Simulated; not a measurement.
**What other settings do to the phonons of CeAl (Pm-3m)**

Wanted: the effect of changed and faulty phonon settings on CeAl (Pm-3m).

Program: an electronic-structure code. Level of theory: DFT PBEsol, scalar-relativistic, plane waves, PAW. Results are calculated unless marked as measured.

In doubt: a part-filled 4f shell, where there is one, can sit in one of many states, so energies may not be the lowest and differences between runs may mislead; derivatives with an open 4f shell can jump between states, which bears on forces and vibrations.

### Step 1. Set-up

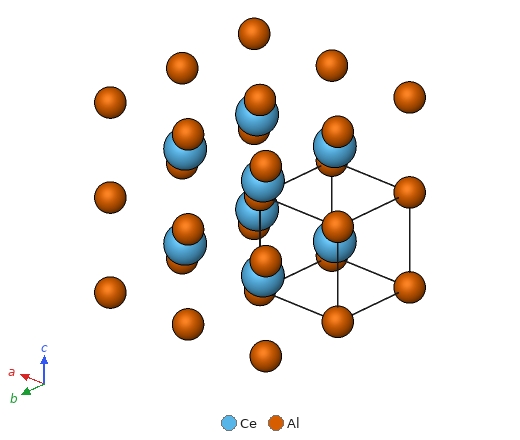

Start, viewed from a free direction; cerium blue, aluminium orange. 2×2×2 cells are drawn. Some periodic images of atoms are drawn too.

### Step 2. Zone-centre response

The cell comes from relaxations at this level that are not shown. The zone centre comes first: it holds the modes that light can see, as far as symmetry allows. No field response is asked, since the mesh shows no gap.

input.yaml

```yaml
crystal:
  lattice:
    - [3.6242680739, 0.0, 0.0]
    - [0.0, 3.6242680739, 0.0]
    - [0.0, 0.0, 3.6242680739]
  atoms:
    - { symbol: Ce, position: [0.5, 0.5, 0.5], spin: 0.69 }
    - { symbol: Al, position: [0.0, 0.0, 0.0] }
kpoints:
  mp_grid: { grid: [12, 12, 12] }
hamiltonian:
  xc: pbesol
scf:
  occupations: { method: gaussian, width: 0.15 }
output:
  eigenvalues: true
  populations: true
magnetization:
  spin_polarized: true
phonons:
  method: dfpt
```

Started as:

```bash
$ dft run input.yaml --threads 8 --pin off --max-ram 14336MiB --backend cpu --events-out ev --progress --plain --runs-dir out
```

Numbers of over 12 decimals in the logs are rounded to 6 here.

Log:

```text
Warning: where an SCF of this run starts from atoms to list the orders of its open shells, Ce (site 0, from 0) starts with 0.97 μB on its 4f shell, in the place of the 0.69 μB that the deck gives it: an open f shell starts with all that it can hold by Hund's first rule. To start from spheres of the given moment, type scf.initial_density.shell_occupations: []
Ce: projections on atomic orbitals take those of the free atom [Kr 4d10] 4f1 5s2 5p6 5d1 6s2, of charge +0.00 (hamiltonian.pseudopotentials.projection_atoms); the dataset's partial waves leave at most 1.4e-5 of an orbital's norm unspanned inside its sphere
band count auto-derived: 18 (N_el = 15.0; filled up to band 8; 12 by the electrons, moments and atoms)
Engine: dft, x86_64-unknown-linux-gnu
Pseudopotentials: kind: paw
Pseudopotential: Ce, paw, valence charge 12, recommended cutoff 420 eV (normal), Ce.paw
Pseudopotential: Al, paw, valence charge 3, recommended cutoff 420 eV (normal), Al.paw
Functional definition: PBEsol
  exchange = pbesol_x
  correlation = pbesol_c
Crystal: 2 atoms, lattice volume = 47.606 Å³
Basis set: ecut = 420 eV, 925 PW (Γ), exchange–correlation on 50×50×50 points (8 copies of the dense FFT grid, shifted against one another)
Bands: 18, of which v1, the nominal top of the filled ones, is band 8 counted from 1 (7 counted from 0)
Symmetry: 48 space group operations
Space group: Pm-3m (ITA 221), of the structure as read, at distance tolerance 3.6e-5 Å
Magnetic group: BNS 221.92 (UNI 1594), of the structure as read, at distance tolerance 3.6e-5 Å
k-points: 84 of 1728
Non-local potential: Ce, projectors of the file, l = 0: 3, l = 1: 2, l = 2: 2, l = 3: 3
Non-local potential: Al, projectors of the file, l = 0: 2, l = 1: 2, l = 2: 1
PAW form: soft (Blöchl's): semilocal exchange-correlation on the pseudo side does not see the compensation charge
PAW frozen core: Ce, regenerated for the run's functional, and the local potential with it (the file was generated under x = pbe(κ = 0.804, μ = 0.219515), c = pbe(β = 0.066725))
PAW frozen core: Al, regenerated for the run's functional, and the local potential with it (the file was generated under x = pbe(κ = 0.804, μ = 0.219515), c = pbe(β = 0.066725))
PAW one-centre angular grid: Ce, 590 points (default); XC on 64 Gauss nodes
PAW one-centre angular grid: Al, 110 points (default); XC on 64 Gauss nodes
Initial density: superposition of atomic densities (chi_scale 0.1, normalization cell)
Starting moments: Σ|m| = 0.69 μB on 1 of 2 sites
Initial wavefunctions: pseudopotential atomic-orbital guess
Functional: x = pbesol(κ = 0.804, μ = 0.123457), c = pbesol(β = 0.046)
SCF 1 converged in 14 iterations: F = -7009.761574 eV  dr2 = 2.40e-9
  greatest PAW one-centre occupation: 0.983 electrons in one spin orbital (limit 2), on the Ce atom at site 0 (counted from 0), in its partial waves of l = 0
a single point of the input's cell can leave the moments in the input for a lower state (scf.lower_state_search): this run first made a single point of its cell. This run's own SCFs start from the density of the state that the single point found, with the moments in the input. The single point stayed on the moments in the input.
k-points: 196 of 1728 (irreducible under 8 space group operations, time reversal used)
Initial density: read from a saved state, or passed on in memory by an earlier SCF of this step, an earlier step, the calling program or the single point that the run made first
Stability of the state it starts from, as read at its close in the collinear treatment: not read negative (Ritz values of 1 − χ₀K, real part plus size of imaginary part, from 0.43 to 0.48, by its mixing steps under the symmetry group of the SCF that read it); its run was given moments
Starting moments: Σ|m| = 0.69 μB on 1 of 2 sites; this step starts from the density that it was given
iter 1 solved again at ethr=3.06e-9 eV; its pass at ethr=3.10e-3 eV (dr2=4.59e-7 eV) is discarded
SCF iter   1: F=—  HF=-7009.761574 eV  |F-HF|=—  |Δ(HF+E_count)|=         —  Δρ=4.76e-7 (↑4.76e-7 ↓1.80e-7)  dr2=1.45e-10  dr2_m=2.65e-11  M=0.751 μB ∫|m|=0.753 μB  β_m=0.65  ethr=3.06e-9  ⟨swp⟩=4.0  Hψ=59954  notcnv=0
preconditioner: auto → none  [metal: Δε(μ)=0.011 eV  Ē_g=10.821 eV  σ=0.150 eV  W_gap=0.04  n_scr=6 (ndim 8)  ℏωp=19.4 eV  f_vac=0.004  D(μ)=6.36/eV (n_scr^D=92)]
SCF iter   2: F=—  HF=-7009.761574 eV  |F-HF|=—  |Δ(HF+E_count)|=   3.32e-8  Δρ=2.65e-7 (↑2.65e-7 ↓1.22e-7)  dr2=3.16e-11  dr2_m=1.33e-11  M=0.751 μB ∫|m|=0.753 μB  β_m=0.54  ethr=1.00e-12  ⟨swp⟩=2.8  Hψ=11534  notcnv=0
SCF iter   3: F=—  HF=-7009.761574 eV  |F-HF|=—  |Δ(HF+E_count)|=  5.82e-11  Δρ=1.53e-7 (↑1.53e-7 ↓7.55e-8)  dr2=6.03e-12  dr2_m=5.00e-12  M=0.751 μB ∫|m|=0.753 μB  β_m=0.60  ethr=1.00e-12  ⟨swp⟩=2.6  Hψ=9864  notcnv=0
SCF iter   4: F=—  HF=-7009.761574 eV  |F-HF|=—  |Δ(HF+E_count)|=  4.00e-11  Δρ=1.14e-7 (↑1.14e-7 ↓4.90e-8)  dr2=3.91e-12  dr2_m=2.35e-12  M=0.751 μB ∫|m|=0.753 μB  β_m=0.75  ethr=1.00e-12  ⟨swp⟩=1.1  Hψ=7129  notcnv=0
SCF iter   5: F=—  HF=-7009.761574 eV  |F-HF|=—  |Δ(HF+E_count)|=  2.09e-11  Δρ=5.50e-8 (↑5.50e-8 ↓1.53e-8)  dr2=1.12e-12  dr2_m=4.51e-13  M=0.751 μB ∫|m|=0.753 μB  β_m=0.87  ethr=1.00e-12  ⟨swp⟩=1.1  Hψ=7307  notcnv=0
SCF iter   6: F=—  HF=-7009.761574 eV  |F-HF|=—  |Δ(HF+E_count)|=  6.37e-12  Δρ=1.86e-8 (↑1.86e-8 ↓9.01e-9)  dr2=1.12e-13  dr2_m=7.77e-14  M=0.751 μB ∫|m|=0.753 μB  β_m=0.94  ethr=1.00e-12  ⟨swp⟩=1.0  Hψ=7056  notcnv=0
SCF iter   7: F=-7009.761574 eV  HF=-7009.761574 eV  |F-HF|=0.00e0  |Δ(HF+E_count)|=  2.73e-12  Δρ=1.43e-8 (↑1.43e-8 ↓2.05e-9)  dr2=1.42e-13  dr2_m=1.80e-14  M=0.751 μB ∫|m|=0.753 μB  ethr=1.00e-12  ⟨swp⟩=3.1  Hψ=22120  notcnv=0
SCF 2 converged in 7 iterations: F = -7009.761574 eV  dr2 = 1.42e-13
DFPT response loops at Γ: preconditioner auto → Kerker (q_TF=auto, 2.251 Å⁻¹) (partly filled bands, converged f_vac=0.004); β = 1.00, the filter's whole step (`scf.mixing.beta` (0.30) is not read by the response loops under this deck's `scf.mixing.preconditioner`; to damp them name `kerker` or `kerker_dos`, under which they read `scf.mixing.beta`, and type it under 1.00, their step now; both keys bind the ground state too); Broyden in place of MSR1
SCF converged after 7 iterations
Magnetization: 0.7514 μB (7.8757 up, 7.1243 down)
Absolute magnetization: 0.7533 μB (∫|ρ↑−ρ↓|, with the PAW one-centre terms)
Spin contamination: 0.0040 ħ² per cell (⟨S²⟩ above its minimum at these occupations)
Per-site moments (μB) at R_I (Å): [(0.630728, 1.294717), (0.022346, 1.294717)]
Free energy (F): -7009.761574 eV
Harris-Foulkes:  -7009.761574 eV  (|F-HF|=0.00e0)
Internal energy: -7009.690043 eV  (E = F + TS)
E sigma→0 (E₀):  -7009.725809 eV
Entropy (-TS):   -0.071530 eV (-35.765 meV/atom)
Fermi energy:    11.536701 eV
--- Per-component energies (eV) ---
  E_band       = -16.076167
  E_kinetic    = 393.777730
  E_local      = -450.729596  (includes V_loc(G=0)·N_el)
  E_nonlocal   = -28.627355
  E_hartree    = 157.748800
  E_xc         = -260.839928
  E_vxc        = -275.918615  (∫ρ·V_xc dr)
  E_paw        = -5844.184168  (= ΣΔE_a)
  E_vpaw       = 29.924080  (= ΣTr[D̂ρ^β])
  E_aug_tail   = -0.000002  (compensation charges beyond the density's cutoff)
  E_ewald      = -977.080959
  E_core_change = 0.245435  (= ΣΔE_core)
  E_smearing   = -0.071530  (= −TS)
  E_closure    = 0.000000  (closes the sum)
  Σ components = -7009.761574   (vs F -7009.761574, Δ=0.00e0)
--- Band table (eV; the first three rows and the last of 392) ---
  k-point 0 ↑: bands = [... 4 lower, 4.4706, 10.2085, 10.2085, 11.6731, 11.6731, 11.6731, 11.8539, 11.8539, ... 6 higher]
  k-point 1 ↑: bands = [... 4 lower, 4.5938, 10.2557, 10.2729, 11.6302, 11.6766, 11.6766, 11.8472, 11.8576, ... 6 higher]
  k-point 2 ↑: bands = [... 4 lower, 4.9413, 10.3434, 10.3926, 11.5347, 11.6881, 11.6881, 11.8257, 11.8680, ... 6 higher]
  k-point 195 ↓: bands = [... 4 lower, 8.5203, 8.5203, 8.5203, 9.2818, 12.2307, 12.2307, 12.2307, 12.3838, ... 6 higher]
--- Phonons (Γ-DFPT): 2 representative perturbations + reference, on 196 of 1728 k-points (Σ response iterations 6) ---
  k mesh reduced under 8 symmetry operations, with k and −k counted as one. Each operation leaves every solved perturbation unchanged. A smaller set is not used because it would not reduce the number of displacements times k-points to solve
  ASR residual: 1.543e-5 → 0.000e0 eV/Å²; symmetrization residual: 4.153e-7 eV/Å²
  ASR residual per site (eV/Å²): 1.34e-5 1.54e-5
  Γ frequencies (cm⁻¹): 0.00 0.00 0.00 222.85 222.85 222.85
  non-analytic LO–TO correction: not included (Born effective charges unavailable; polar crystals: no LO–TO splitting at Γ)
--- Löwdin populations: 2 sites ---
  site symbol       q [e]    m [muB]
     0     Ce     12.0488     0.7356
     1     Al      2.8998     0.0152
  spilling = 0.003429 (of n_electrons = 15.000000)
```

Elapsed: 12 s, on 8 threads of Intel Xeon Platinum 8488C (Sapphire Rapids), shared host; peak memory 1.2 GiB; 73 s of CPU time.

The column dr2 measures how far the density is from self-consistency, as an energy; F and HF (Harris–Foulkes) agree once it is small.

This step gave:

```
magnetization                                           : 0.7514 μB
absolute magnetization                                  : 0.7533 μB
site moments                                            : 0.6307, 0.02235 μB
volume per atom                                         : 23.80 Å³
gap on the k-mesh                                       : 0 eV
sum-rule residual before enforcement                    : 1.54e-5 eV/Å²
point group                                             : m-3m
highest optical mode at the zone centre (no LO-TO term) : 222.8 cm⁻¹
lowest optical zone-centre mode                         : 222.8 cm⁻¹
```

Patterns of degenerate modes are one choice out of their space. The modes at Γ (shares of kinetic energy by element, %):

| mode | frequency (cm⁻¹) | symmetry | Ce % | Al % |
| --- | --- | --- | --- | --- |
| 1 | 0.0 | acoustic | 84 | 16 |
| 2 | 0.0 | acoustic | 84 | 16 |
| 3 | 0.0 | acoustic | 84 | 16 |
| 4 | 222.8 | T1u | 16 | 84 |
| 5 | 222.8 | T1u | 16 | 84 |
| 6 | 222.8 | T1u | 16 | 84 |

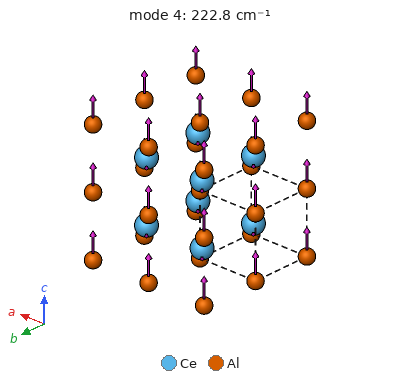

Displacement patterns of mode 4 at Γ; arrows are exaggerated. 2×2×2 cells are drawn. Some periodic images of atoms are drawn too.

Before it was imposed, the acoustic sum rule was missed by 1.5e-5 eV/Å². Small misses are needed for a sound result but don't prove that mesh and cutoff are converged. The lowest optical mode is real, 223 cm⁻¹.

### Step 3. Response at finite wavevector

Stability and thermal properties need the whole zone. Linear response on a 4×4×4 q mesh gives force constants as far as a supercell of that size would.

Changes to input.yaml since step 2:

```diff
@@ -21 +21,8 @@
   method: dfpt
+  qmesh: [4, 4, 4]
+  temperatures: { t_max: 1000, t_step: 50 }
+  qpath:
+    path:
+      - [[0.0, 0.0, 0.0], [0.0, 0.5, 0.0], [0.5, 0.5, 0.0], [0.0, 0.0, 0.0], [0.5, 0.5, 0.5], [0.0, 0.5, 0.0]]
+      - [[0.5, 0.5, 0.5], [0.5, 0.5, 0.0]]
+    npoints: 10
```

Log:

```text
[...]
Crystal: 2 atoms, lattice volume = 47.606 Å³
Basis set: ecut = 420 eV, 925 PW (Γ), exchange–correlation on 50×50×50 points (8 copies of the dense FFT grid, shifted against one another)
Bands: 18, of which v1, the nominal top of the filled ones, is band 8 counted from 1 (7 counted from 0)
Symmetry: 48 space group operations
[...]
k-points: 84 of 1728
[...]
Starting moments: Σ|m| = 0.69 μB on 1 of 2 sites
[...]
SCF 1 converged in 14 iterations: F = -7009.761574 eV  dr2 = 2.40e-9
[...]
SCF iter   6: F=-7009.761574 eV  HF=-7009.761574 eV  |F-HF|=1.82e-12  |Δ(HF+E_count)|=  2.73e-12  Δρ=9.48e-8 (↑9.48e-8 ↓1.57e-8)  dr2=5.90e-12  dr2_m=8.03e-13  M=0.751 μB ∫|m|=0.753 μB  ethr=1.00e-12  ⟨swp⟩=3.9  Hψ=10372  notcnv=0
SCF 2 converged in 6 iterations: F = -7009.761574 eV  dr2 = 5.90e-12
[...]
SCF iter   1: F=—  HF=-7009.761574 eV  |F-HF|=—  |Δ(HF+E_count)|=         —  Δρ=2.00e-7 (↑2.00e-7 ↓1.20e-7)  dr2=2.96e-11  dr2_m=2.36e-12  M=0.751 μB ∫|m|=0.753 μB  β_m=0.30  ethr=1.02e-8  ⟨swp⟩=3.5  Hψ=24957  notcnv=0
eigensolver tolerance schedule: the retry pair's looser diagonalisation over-reported the residual by 51521.40 of it (diagonalisation noise at 0.20 of the residual, at the tolerance the schedule requests for it); recorded, not acted on — ethr = c·dr2/N_el stays at c = 1.0e-1
SCF iter   2: F=—  HF=-7009.761574 eV  |F-HF|=—  |Δ(HF+E_count)|=   1.19e-9  Δρ=5.08e-7 (↑5.08e-7 ↓1.11e-7)  dr2=1.92e-10  dr2_m=1.79e-11  M=0.751 μB ∫|m|=0.753 μB  β_m=0.30  ethr=1.00e-12  ⟨swp⟩=3.3  Hψ=5344  notcnv=0
SCF iter   3: F=-7009.761574 eV  HF=-7009.761574 eV  |F-HF|=5.46e-12  |Δ(HF+E_count)|=  1.82e-11  Δρ=4.41e-8 (↑4.41e-8 ↓3.17e-8)  dr2=1.62e-12  dr2_m=1.01e-13  M=0.751 μB ∫|m|=0.753 μB  ethr=1.00e-12  ⟨swp⟩=2.4  Hψ=8409  notcnv=0
SCF 3 converged in 3 iterations: F = -7009.761574 eV  dr2 = 1.62e-12
phonons: the bands overlap, so this run is a metal and interpolates without the dipole-dipole term. If the crystal is really an insulator or semiconductor, its LO-TO splitting is missing
NSCF: frozen V_eff on 84 k-points
[...]
DFPT response loops at q = (0, 0, 0) (fractional): preconditioner auto → Kerker (q_TF=auto, 2.251 Å⁻¹) (partly filled bands, converged f_vac=0.004); β = 1.00, the filter's whole step (`scf.mixing.beta` (0.30) is not read by the response loops under this deck's `scf.mixing.preconditioner`; to damp them name `kerker` or `kerker_dos`, under which they read `scf.mixing.beta`, and type it under 1.00, their step now; both keys bind the ground state too); Broyden in place of MSR1
[...]
SCF converged after 6 iterations
Magnetization: 0.7514 μB (7.8757 up, 7.1243 down)
Absolute magnetization: 0.7533 μB (∫|ρ↑−ρ↓|, with the PAW one-centre terms)
[...]
Per-site moments (μB) at R_I (Å): [(0.630729, 1.294717), (0.022346, 1.294717)]
Free energy (F): -7009.761574 eV
[...]
Internal energy: -7009.690043 eV  (E = F + TS)
E sigma→0 (E₀):  -7009.725809 eV
Entropy (-TS):   -0.071531 eV (-35.765 meV/atom)
Fermi energy:    11.536700 eV
[...]
--- Band table (eV; the first three rows and the last of 168) ---
  k-point 0 ↑: bands = [... 4 lower, 4.4706, 10.2085, 10.2085, 11.6731, 11.6731, 11.6731, 11.8539, 11.8539, ... 6 higher]
  k-point 1 ↑: bands = [... 4 lower, 4.5938, 10.2557, 10.2729, 11.6302, 11.6766, 11.6766, 11.8472, 11.8576, ... 6 higher]
  k-point 2 ↑: bands = [... 4 lower, 4.9413, 10.3434, 10.3926, 11.5347, 11.6881, 11.6881, 11.8257, 11.8680, ... 6 higher]
  k-point 83 ↓: bands = [... 4 lower, 8.5203, 8.5203, 8.5203, 9.2818, 12.2307, 12.2307, 12.2307, 12.3838, ... 6 higher]
--- Phonons (Γ-DFPT): 2 representative perturbations + reference (Σ response iterations 6) ---
  ASR residual: 9.292e-5 → 0.000e0 eV/Å²; symmetrization residual: 1.309e-7 eV/Å²
  ASR residual per site (eV/Å²): 9.29e-5 1.52e-5
  Γ frequencies (cm⁻¹): 0.00 0.00 0.00 222.85 222.85 222.85
--- Phonons (arbitrary-q DFPT): 10 irreducible q on the 4×4×4 mesh ---
  q = [0.0000, 0.0000, 0.0000] (star 1, of the zone-centre solve; hermiticity 6.34e-8, symmetrization 6.25e-13): -0.00 -0.00 0.00 222.85 222.85 222.85
  q = [0.0000, 0.0000, 0.2500] (star 6, 4 solved perturbations in 1848 linear systems a pass and spin channel, the states on 588 of 1728 k-point pairs; hermiticity 1.97e-7, symmetrization 1.82e-13): 62.01 62.01 66.57 219.54 219.54 224.68
[...]
q = [0.0000, 0.2500, -0.5000] (star 12, 6 solved perturbations on 588 of 1728 k-point pairs; hermiticity 2.82e-7, symmetrization 2.96e-14): 48.11 68.23 70.97 221.53 235.33 237.40
[...]
sum rule: each row above includes the acoustic sum rule's correction from the zone centre's row sums; it moved no ω² by more than (0.42 cm⁻¹)²
  mesh force constants: q→R imaginary residual 4.83e-18; ASR residual 9.292e-5 → 0.000e0 eV/Å²; symmetrization residual 4.441e-15 eV/Å²
  interpolated dispersion: 62 rows × 6 modes
  density of states and harmonic sums: on the 20×20×20 q-mesh, interpolated from the force constants of a 4×4×4 supercell (no non-analytic term)
  largest difference from the sums on the solved wave vectors: F 1.61e-2 eV, S 2.29e-5 and C_V 8.18e-6 eV/K
  zero-point energy: 0.054403 eV/cell   skipped modes (ω ≤ 0): 79, of them read as no rigid motion or as one in doubt: 76 (2.483e-1 modes/cell left out, lowest -44.38 cm⁻¹)   left out of the sums: 4.14e-2 of the cell's modes: C_V's classical limit lies that fraction below 3 k_B per atom; for a crystal, a wire or a layer, F and S can be off by more, and a phonons.interpolated_qmesh denser along its periods is the remedy for the sampling
--- Löwdin populations: 2 sites ---
  site symbol       q [e]    m [muB]
     0     Ce     12.0488     0.7356
     1     Al      2.8998     0.0152
  spilling = 0.003429 (of n_electrons = 15.000000)
```

It took 4 min on 8 threads; peak memory 4 GiB; 29 min of CPU time.

This step gave:

```
sum-rule residual before enforcement                    : 9.29e-5 eV/Å²
lowest frequency on the path                            : -44.38 cm⁻¹
highest frequency on the path or at a solved wavevector : 250.1 cm⁻¹
lowest mode on the q mesh (acoustic modes at Γ apart)   : -44.38 cm⁻¹
```

Frequencies (cm⁻¹) solved at each irreducible wavevector; negative means imaginary. Frequencies by wavevector, by row:

| q in reciprocal lattice units | star | mode 1 | mode 2 | mode 3 | mode 4 | mode 5 | mode 6 |
| --- | --- | --- | --- | --- | --- | --- | --- |
| 0 0 0 | 1 | 0 | 0 | 0 | 222.8 | 222.8 | 222.8 |
| 0 0 0.25 | 6 | 62 | 62 | 66.6 | 219.5 | 219.5 | 224.7 |
| 0 0 -0.5 | 3 | 85.1 | 85.1 | 111 | 216.2 | 216.2 | 223.4 |
| 0 0.25 0.25 | 12 | -32.1 | 65.5 | 93.9 | 220.3 | 222.4 | 236.1 |
| 0 0.25 -0.5 | 12 | 48.1 | 68.2 | 71 | 221.5 | 235.3 | 237.4 |
| 0 -0.5 -0.5 | 3 | -44.4 | -44.4 | 59.8 | 227.6 | 250.1 | 250.1 |
| 0.25 0.25 0.25 | 8 | 65.1 | 65.1 | 66.6 | 229.1 | 229.1 | 232.7 |
| 0.25 0.25 -0.5 | 12 | 4.9 | 76.6 | 102.9 | 220.3 | 237.8 | 243.9 |
| 0.25 -0.5 -0.5 | 6 | 77 | 77 | 96.5 | 230 | 243.4 | 243.4 |
| -0.5 -0.5 -0.5 | 1 | 122 | 122 | 122 | 232.5 | 232.5 | 232.5 |

Symmetry leaves 10 wavevectors to solve. The lowest mode among them, the acoustic zeros apart, lies at q = (0, -0.5, -0.5) and is imaginary, 44.4i cm⁻¹, so the energy falls along it.

(Continued in part 2 of 2.)

[Logs are printed without paths, hosts, clocks, repeated set-up lines and the standing remarks that a program may print on its own settings, such as how far it seeks lower states.]

[Hosts, paths, dates, database ids (printed as entryN), source tags and the programs' standing remarks are cut or masked in the printed files.]
